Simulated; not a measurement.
# Single-point calculation, with input and output: C$_{2}$H$_{3}$OSi (charge −1)

- system: C$_{2}$H$_{3}$OSi, charge −1
- method: RKS PBE0-D4/def2-TZVPPD

The geometry comes from this level: PBE0-D4/def2-TZVPD.

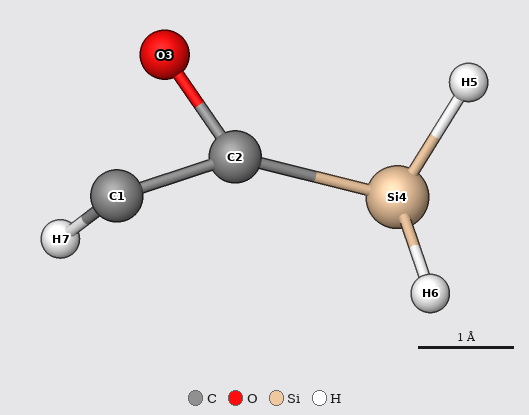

The structure (ball-and-stick view, seen at a tilt; atoms are numbered from 1 in the order of the input).

Input:
```yaml
crystal:
  periodic: [false, false, false]
  atoms:
    - {symbol: C, position_ang: [1.062344, -0.230193, -1.216950]}
    - {symbol: C, position_ang: [0.320609, -0.150399, -0.048381]}
    - {symbol: O, position_ang: [1.223398, -1.064386, 0.209942]}
    - {symbol: Si, position_ang: [-1.229356, 0.390431, 0.844287]}
    - {symbol: H, position_ang: [-0.631595, 0.616108, 2.224347]}
    - {symbol: H, position_ang: [-1.241954, 1.822165, 0.338219]}
    - {symbol: H, position_ang: [0.607820, -0.919485, -1.942307]}
basis:
  gaussian: {orbitals: "def2-TZVPPD.json"}
total_charge: -1
hamiltonian: {xc: pbe0, dispersion: d4}
output: {orbitals: {seedname: orbitals}}
```

Hardware: 2 threads of Arm Neoverse V1, 23 GiB of memory available, shared host.

Launch command:
```bash
dft run in.yaml --threads 2 --pin off --events-out ev --progress --plain --max-ram 4352MiB
```

Log:
```
Functional definition: PBE0
  name "PBE0"
  cite "Adamo & Barone, J. Chem. Phys. 110, 6158 (1999) doi:10.1063/1.478522"
  cite "Perdew, Burke & Ernzerhof, Phys. Rev. Lett. 77, 3865 (1996) doi:10.1103/PhysRevLett.77.3865"
  parent pbe
  parameter a = 0.25
  parameter kappa = 0.804
  parameter beta = 0.06672455060314922
  exchange = (1 - a)*pbe_x(kappa = kappa, mu = beta*pi^2/3) + a*exact_x
  correlation = pbe_c(beta = beta)
1031 factors; their error is unknown
mean field evaluation 1: about -12035.4308 eV, gradient 3.1e1 eV
mean field evaluation 2: about -12028.4241 eV, gradient 6.6e1 eV
mean field evaluation 4: about -12037.8011 eV, gradient 1.7e0 eV
mean field evaluation 8: about -12037.8271 eV, gradient 4.6e-1 eV
mean field evaluation 16: about -12037.8273 eV, gradient 4.0e-5 eV
mean field -12037.82733944 eV, -442.3819951919 hartree, gradient 4.0e-5 eV, S^2 0.000000; 0 other end points of the search recorded, 0 dependent functions left out
reference -12037.82737972 eV, -442.3819966724 hartree; 19, 19 occupied and 194, 194 virtual orbitals, 1031 factors
Total energy: -12037.97047780 eV, -442.3872554297 hartree
```

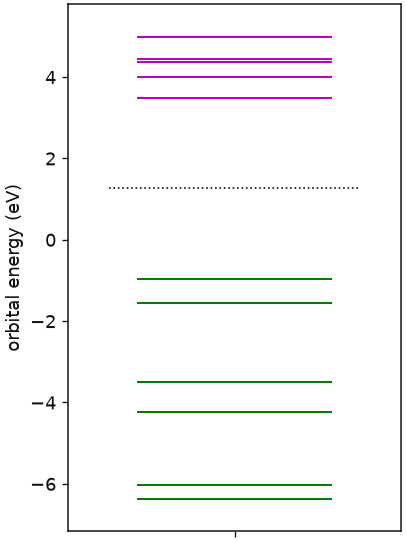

Orbital energies near the frontier; the dotted line parts filled from empty levels, and levels within 0.02 eV of each other stand side by side. Highest filled −0.96 eV, lowest empty 3.49 eV, 4.45 eV apart.

Key numbers:

| quantity | value |
| --- | --- |
| outcome | converged |
| total energy | −12037.9705 eV |
| mean-field energy | −12037.8274 eV |
| dispersion energy | −0.1431 eV |
| SCF solution under orbital rotations | stable |
| HOMO | −0.96 eV |
| LUMO | 3.49 eV |
| wall time | 3.4 s (CPU time 6.5 s) |
| peak memory | 0.45 GiB |
